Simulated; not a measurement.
# Preparing CaWO4 (I4_1/a) as a host crystal, part 2 of 3

Aim: the runs on the perfect crystal CaWO4 (I4_1/a) that a defect calculation needs first.

Plane-wave PAW DFT, LDA; relaxation of the host's cell and atoms (the session's first sound run).

So far: The starting structure; Host cell relaxation; Primitive cell on a dense mesh.

**4. Self-consistent run**

This step: plane-wave PAW DFT, LDA; single point of the defect-free supercell, a test of its k-points.

System of this step: CaWO4 (I4_1/a). The cell holds 48 atoms: 8 Ca, 8 W and 32 O. Its edges and angles: a = 7.286 Å, b = 7.286 Å, c = 11.014 Å, α = 90.0°, β = 90.0°, γ = 90.0°.

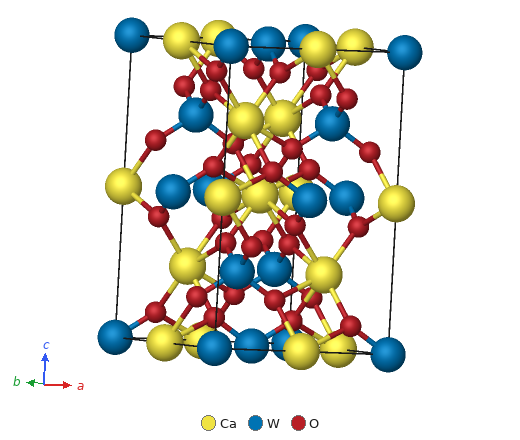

The cell of this step (calcium yellow, tungsten blue, oxygen red). Bonds to atoms that aren't drawn are left out. Some periodic images of atoms are drawn too.

Input file pristine.sampling/input.yaml:

```yaml
crystal:
  lattice:
    - [5.1523006809, 5.1523006809, 0.0]
    - [-5.1523006809, 5.1523006809, 0.0]
    - [0.0, 0.0, 11.0141226439]
  atoms:
    - { symbol: Ca, position: [0.25, 0.25, 0.75] }
    - { symbol: Ca, position: [0.25, 0.75, 0.25] }
    - { symbol: Ca, position: [0.75, 0.25, 0.25] }
    - { symbol: Ca, position: [0.75, 0.75, 0.75] }
    - { symbol: Ca, position: [0.0, 0.0, 0.5] }
    - { symbol: Ca, position: [0.0, 0.5, 0.0] }
    - { symbol: Ca, position: [0.5, 0.0, 0.0] }
    - { symbol: Ca, position: [0.5, 0.5, 0.5] }
    - { symbol: W, position: [0.25, 0.25, 0.25] }
    - { symbol: W, position: [0.25, 0.75, 0.75] }
    - { symbol: W, position: [0.75, 0.25, 0.75] }
    - { symbol: W, position: [0.75, 0.75, 0.25] }
    - { symbol: W, position: [0.0, 0.0, 0.0] }
    - { symbol: W, position: [0.0, 0.5, 0.5] }
    - { symbol: W, position: [0.5, 0.0, 0.5] }
    - { symbol: W, position: [0.5, 0.5, 0.0] }
    - { symbol: O, position: [0.03945702, 0.2014025543, 0.9113763732] }
    - { symbol: O, position: [0.03945702, 0.7014025543, 0.4113763732] }
    - { symbol: O, position: [0.53945702, 0.2014025543, 0.4113763732] }
    - { symbol: O, position: [0.53945702, 0.7014025543, 0.9113763732] }
    - { symbol: O, position: [0.46054298, 0.2985974457, 0.9113763732] }
    - { symbol: O, position: [0.46054298, 0.7985974457, 0.4113763732] }
    - { symbol: O, position: [0.96054298, 0.2985974457, 0.4113763732] }
    - { symbol: O, position: [0.96054298, 0.7985974457, 0.9113763732] }
    - { symbol: O, position: [0.21054298, 0.0485974457, 0.3386236268] }
    - { symbol: O, position: [0.21054298, 0.5485974457, 0.8386236268] }
    - { symbol: O, position: [0.71054298, 0.0485974457, 0.8386236268] }
    - { symbol: O, position: [0.71054298, 0.5485974457, 0.3386236268] }
    - { symbol: O, position: [0.28945702, 0.4514025543, 0.3386236268] }
    - { symbol: O, position: [0.28945702, 0.9514025543, 0.8386236268] }
    - { symbol: O, position: [0.78945702, 0.4514025543, 0.8386236268] }
    - { symbol: O, position: [0.78945702, 0.9514025543, 0.3386236268] }
    - { symbol: O, position: [0.0485974457, 0.28945702, 0.1613763732] }
    - { symbol: O, position: [0.0485974457, 0.78945702, 0.6613763732] }
    - { symbol: O, position: [0.5485974457, 0.28945702, 0.6613763732] }
    - { symbol: O, position: [0.5485974457, 0.78945702, 0.1613763732] }
    - { symbol: O, position: [0.4514025543, 0.21054298, 0.1613763732] }
    - { symbol: O, position: [0.4514025543, 0.71054298, 0.6613763732] }
    - { symbol: O, position: [0.9514025543, 0.21054298, 0.6613763732] }
    - { symbol: O, position: [0.9514025543, 0.71054298, 0.1613763732] }
    - { symbol: O, position: [0.2014025543, 0.46054298, 0.5886236268] }
    - { symbol: O, position: [0.2014025543, 0.96054298, 0.0886236268] }
    - { symbol: O, position: [0.7014025543, 0.46054298, 0.0886236268] }
    - { symbol: O, position: [0.7014025543, 0.96054298, 0.5886236268] }
    - { symbol: O, position: [0.2985974457, 0.03945702, 0.5886236268] }
    - { symbol: O, position: [0.2985974457, 0.53945702, 0.0886236268] }
    - { symbol: O, position: [0.7985974457, 0.03945702, 0.0886236268] }
    - { symbol: O, position: [0.7985974457, 0.53945702, 0.5886236268] }
basis:
  ecutwfc: 420
  xc_grid: 2
hamiltonian:
  xc: lda
kpoints:
  mp_grid: { grid: [1, 1, 1] }
scf:
  occupations: { method: fermi_dirac, width: 0.01 }
  max_iter: 80
```

The run is started by

```bash
dft run input.yaml --threads 4 --pin off --max-ram 7536MiB --backend cpu --events-out ev --progress --plain --runs-dir out
```

Numbers of over 12 decimals in the logs are rounded to 6 here.

What it wrote:

```text
[...]
Crystal: 48 atoms, lattice volume = 584.766 Å³
Basis set: ecut = 420 eV, 11429 PW (Γ), exchange–correlation on 100×100×150 points (8 copies of the dense FFT grid, shifted against one another)
Bands: 240, of which v1, the nominal top of the filled ones, is band 192 counted from 1 (191 counted from 0)
Symmetry: 32 space group operations
[...]
k-points: 1
[...]
SCF iter   1: F=—  HF=-113036.752510 eV  |F-HF|=—  |Δ(HF+E_count)|=         —  Δρ=1.75e-2  dr2=1.62e0  ethr=1.77e-3  ⟨swp⟩=6.0  Hψ=1015  notcnv=0  defer=10
[...]
SCF iter   7: F=-113036.360425 eV  HF=-113036.360425 eV  |F-HF|=2.40e-8  |Δ(HF+E_count)|=   9.29e-8  Δρ=3.94e-6  dr2=1.05e-7  ethr=1.52e-10  ⟨swp⟩=3.0  Hψ=426  notcnv=0
SCF 1 converged in 7 iterations: F = -113036.360425 eV  dr2 = 1.05e-7
[...]
SCF converged after 7 iterations
Free energy (F): -113036.360425 eV
[...]
Internal energy: -113036.360425 eV  (E = F + TS)
E sigma→0 (E₀):  -113036.360425 eV
Fermi energy:    9.892717 eV
[...]
```

It took 1.3 s on 4 threads of Intel Xeon 6975P-C (Granite Rapids), shared host; peak memory 0.83 GiB.

Numbers from this step:

| Property | Result |
| --- | --- |
| energy over dense mesh | 0.01789 eV/atom |

**5. Defect free supercell relaxed from its symmetric sites**

This cell, the one that will hold the defects, is built from the relaxed host. Its coarser k-points can move the atoms a little, so it is relaxed from the symmetric sites, as the reference for the test of stability.

This step: plane-wave PAW DFT, LDA; relaxation of the defect-free supercell from its symmetric sites.

pristine.symmetric/input.yaml, as its differences from pristine.sampling/input.yaml of step 4:

```diff
@@ -64 +64,12 @@
   max_iter: 80
+output:
+  forces: true
+relax:
+  f_tol: 0.01
+  max_steps: 60
+  escape_saddle: false
+checkpoint:
+  write: "../pristine.symmetric.run"
+  compress: false
+  write_wavefunctions: false
+  write_every: 100000
```

What it wrote:

```text
[...]
Crystal: 48 atoms, lattice volume = 584.766 Å³
Basis set: ecut = 420 eV, 11429 PW (Γ), exchange–correlation on 100×100×150 points (8 copies of the dense FFT grid, shifted against one another)
Bands: 240, of which v1, the nominal top of the filled ones, is band 192 counted from 1 (191 counted from 0)
Symmetry: 32 space group operations
[...]
k-points: 1
[...]
SCF iter   1: F=—  HF=-113036.752508 eV  |F-HF|=—  |Δ(HF+E_count)|=         —  Δρ=1.75e-2  dr2=1.62e0  ethr=1.77e-3  ⟨swp⟩=6.0  Hψ=1015  notcnv=0  defer=10
[...]
SCF iter   6: F=-113036.360424 eV  HF=-113036.360425 eV  |F-HF|=7.95e-7  |Δ(HF+E_count)|=   6.19e-6  Δρ=1.99e-5  dr2=2.03e-6  ethr=6.51e-10  ⟨swp⟩=5.0  Hψ=758  notcnv=0
SCF 1 converged in 6 iterations: F = -113036.360424 eV  dr2 = 2.03e-6
[...]
relax step   1: F+E_penalty+E_count = -113036.36042445 eV  Δ(F+E_penalty+E_count) = +0.000e0 eV  max|allowed force component| = 3.888e-2 eV/Å  Δτ_max = 0.0000 Å  (6 SCF iters, dr2 threshold 2.50e-6 eV, accepted)
[...]
relax step   2: F+E_penalty+E_count = -113036.36567684 eV  Δ(F+E_penalty+E_count) = -5.252e-3 eV  max|allowed force component| = 2.626e-2 eV/Å  Δτ_max = 0.0107 Å  (6 SCF iters, accepted)
SCF iter   1: F=—  HF=-113036.368532 eV  |F-HF|=—  |Δ(HF+E_count)|=         —  Δρ=1.71e-4  dr2=2.27e-4  ethr=2.63e-7  ⟨swp⟩=4.0  Hψ=479  notcnv=0  defer=41
[...]
SCF iter   4: F=-113036.366516 eV  HF=-113036.366516 eV  |F-HF|=1.75e-8  |Δ(HF+E_count)|=   3.35e-7  Δρ=3.55e-6  dr2=6.60e-8  ethr=2.60e-11  ⟨swp⟩=3.0  Hψ=854  notcnv=0
SCF 3 converged in 4 iterations: F = -113036.366516 eV  dr2 = 6.60e-8
relax step   3: F+E_penalty+E_count = -113036.36651633 eV  Δ(F+E_penalty+E_count) = -8.395e-4 eV  max|allowed force component| = 8.456e-3 eV/Å  Δτ_max = 0.0018 Å  (4 SCF iters, accepted)
SCF converged after 4 iterations
Free energy (F): -113036.366516 eV
[...]
Internal energy: -113036.366516 eV  (E = F + TS)
E sigma→0 (E₀):  -113036.366516 eV
Fermi energy:    9.895217 eV
[...]
--- Forces (eV/Å), atoms counted from 1 ---
  atom   1  Ca     0.00000000     0.00000000     0.00000000
  atom   2  Ca     0.00000000     0.00000000     0.00000000
  atom   3  Ca     0.00000000     0.00000000     0.00000000
  atom   4  Ca     0.00000000     0.00000000     0.00000000
  atom   5  Ca     0.00000000     0.00000000     0.00000000
  atom   6  Ca     0.00000000     0.00000000     0.00000000
  atom   7  Ca     0.00000000     0.00000000    -0.00000000
  atom   8  Ca     0.00000000     0.00000000     0.00000000
  atom   9  W      0.00000000     0.00000000    -0.00000000
  atom  10  W      0.00000000     0.00000000     0.00000000
  atom  11  W     -0.00000000     0.00000000    -0.00000000
  atom  12  W      0.00000000     0.00000000     0.00000000
  atom  13  W      0.00000000     0.00000000    -0.00000000
  atom  14  W      0.00000000     0.00000000    -0.00000000
  atom  15  W      0.00000000     0.00000000     0.00000000
  atom  16  W      0.00000000     0.00000000     0.00000000
  atom  17  O      0.00090870     0.00102967    -0.00845635
  atom  18  O      0.00090870     0.00102967    -0.00845635
  atom  19  O      0.00090870     0.00102967    -0.00845635
  atom  20  O      0.00090870     0.00102967    -0.00845635
  atom  21  O     -0.00090870    -0.00102967    -0.00845635
  atom  22  O     -0.00090870    -0.00102967    -0.00845635
  atom  23  O     -0.00090870    -0.00102967    -0.00845635
  atom  24  O     -0.00090870    -0.00102967    -0.00845635
  atom  25  O     -0.00090870    -0.00102967     0.00845635
  atom  26  O     -0.00090870    -0.00102967     0.00845635
  atom  27  O     -0.00090870    -0.00102967     0.00845635
  atom  28  O     -0.00090870    -0.00102967     0.00845635
  atom  29  O      0.00090870     0.00102967     0.00845635
  atom  30  O      0.00090870     0.00102967     0.00845635
  atom  31  O      0.00090870     0.00102967     0.00845635
  atom  32  O      0.00090870     0.00102967     0.00845635
  atom  33  O     -0.00102967     0.00090870    -0.00845635
  atom  34  O     -0.00102967     0.00090870    -0.00845635
  atom  35  O     -0.00102967     0.00090870    -0.00845635
  atom  36  O     -0.00102967     0.00090870    -0.00845635
  atom  37  O      0.00102967    -0.00090870    -0.00845635
  atom  38  O      0.00102967    -0.00090870    -0.00845635
  atom  39  O      0.00102967    -0.00090870    -0.00845635
  atom  40  O      0.00102967    -0.00090870    -0.00845635
  atom  41  O      0.00102967    -0.00090870     0.00845635
  atom  42  O      0.00102967    -0.00090870     0.00845635
  atom  43  O      0.00102967    -0.00090870     0.00845635
  atom  44  O      0.00102967    -0.00090870     0.00845635
  atom  45  O     -0.00102967     0.00090870     0.00845635
  atom  46  O     -0.00102967     0.00090870     0.00845635
  atom  47  O     -0.00102967     0.00090870     0.00845635
  atom  48  O     -0.00102967     0.00090870     0.00845635
  max |Σ_I F_I| component: 2.43e-17 eV/Å
--- Relaxed structure (3 steps of the walk, 3 accepted, 0 SCFs on fresh bases) ---
  F+E_penalty+E_count = -113036.36651633 eV   max|allowed force component| = 8.456e-3 eV/Å
  atoms:
    - { symbol: Ca, position: [0.25, 0.25, 0.75] }
    - { symbol: Ca, position: [0.25, 0.75, 0.25] }
    - { symbol: Ca, position: [0.75, 0.25, 0.25] }
    - { symbol: Ca, position: [0.75, 0.75, 0.75] }
    - { symbol: Ca, position: [0, 0, 0.5] }
    - { symbol: Ca, position: [0.0, 0.5, 0] }
    - { symbol: Ca, position: [0.5, 0.0, 0] }
    - { symbol: Ca, position: [0.5, 0.5, 0.5] }
    - { symbol: W, position: [0.25, 0.25, 0.25] }
    - { symbol: W, position: [0.25, 0.75, 0.75] }
    - { symbol: W, position: [0.75, 0.25, 0.75] }
    - { symbol: W, position: [0.75, 0.75, 0.25] }
    - { symbol: W, position: [0, 0, 0] }
    - { symbol: W, position: [0.0, 0.5, 0.5] }
    - { symbol: W, position: [0.5, 0.0, 0.5] }
    - { symbol: W, position: [0.5, 0.5, 0] }
    - { symbol: O, position: [0.040855, 0.200972, 0.911432] }
    - { symbol: O, position: [0.040855, 0.700972, 0.411432] }
    - { symbol: O, position: [0.540855, 0.200972, 0.411432] }
    - { symbol: O, position: [0.540855, 0.700972, 0.911432] }
    - { symbol: O, position: [0.459145, 0.299028, 0.911432] }
    - { symbol: O, position: [0.459145, 0.799028, 0.411432] }
    - { symbol: O, position: [0.959145, 0.299028, 0.411432] }
    - { symbol: O, position: [0.959145, 0.799028, 0.911432] }
    - { symbol: O, position: [0.209145, 0.049028, 0.338568] }
    - { symbol: O, position: [0.209145, 0.549028, 0.838568] }
    - { symbol: O, position: [0.709145, 0.049028, 0.838568] }
    - { symbol: O, position: [0.709145, 0.549028, 0.338568] }
    - { symbol: O, position: [0.290855, 0.450972, 0.338568] }
    - { symbol: O, position: [0.290855, 0.950972, 0.838568] }
    - { symbol: O, position: [0.790855, 0.450972, 0.838568] }
    - { symbol: O, position: [0.790855, 0.950972, 0.338568] }
    - { symbol: O, position: [0.049028, 0.290855, 0.161432] }
    - { symbol: O, position: [0.049028, 0.790855, 0.661432] }
    - { symbol: O, position: [0.549028, 0.290855, 0.661432] }
    - { symbol: O, position: [0.549028, 0.790855, 0.161432] }
    - { symbol: O, position: [0.450972, 0.209145, 0.161432] }
    - { symbol: O, position: [0.450972, 0.709145, 0.661432] }
    - { symbol: O, position: [0.950972, 0.209145, 0.661432] }
    - { symbol: O, position: [0.950972, 0.709145, 0.161432] }
    - { symbol: O, position: [0.200972, 0.459145, 0.588568] }
    - { symbol: O, position: [0.200972, 0.959145, 0.088568] }
    - { symbol: O, position: [0.700972, 0.459145, 0.088568] }
    - { symbol: O, position: [0.700972, 0.959145, 0.588568] }
    - { symbol: O, position: [0.299028, 0.040855, 0.588568] }
    - { symbol: O, position: [0.299028, 0.540855, 0.088568] }
    - { symbol: O, position: [0.799028, 0.040855, 0.088568] }
    - { symbol: O, position: [0.799028, 0.540855, 0.588568] }
```

The job ended after 3 s (4 threads; peak memory 0.86 GiB; 10 s of CPU time).

The steps of the relaxation:

```tsv
step	energy less that of the first step (eV)	largest force component (eV/Å)
1	0.0000	0.0389
2	-0.0053	0.0263
3	-0.0061	0.0085
```

Forces are held to the 32 operations that the run works with; a distortion that breaks them can't arise in this run.

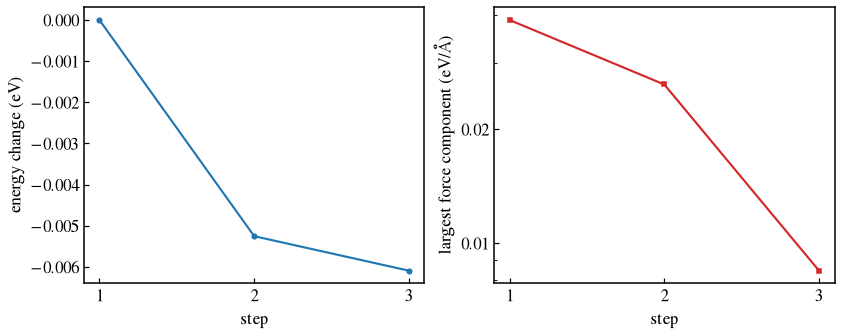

Energy and largest force along the relaxation.

The atoms that moved most (Å):

```tsv
atom	dx	dy	dz	length
O44	0.005	-0.009	-0.001	0.011
O24	-0.009	-0.005	0.001	0.011
O40	0.005	-0.009	0.001	0.011
O38	0.005	-0.009	0.001	0.011
O46	-0.005	0.009	-0.001	0.011
O20	0.009	0.005	0.001	0.011
O34	-0.005	0.009	0.001	0.011
O47	-0.005	0.009	-0.001	0.011
```

(Continued in part 3 of 3.)

[Logs are printed without paths, hosts, clocks, repeated set-up lines and the standing remarks that a program may print on its own settings, such as how far it seeks lower states.]

[Hosts, paths, dates, database ids (printed as entryN), source tags and the programs' standing remarks are cut or masked in the printed files.]

[Runs of the host that timed out are not shown.]

[For some hosts the program warned that the k-mesh of the response run may be too coarse for force constants and the static dielectric constant; such warnings are not always shown.]
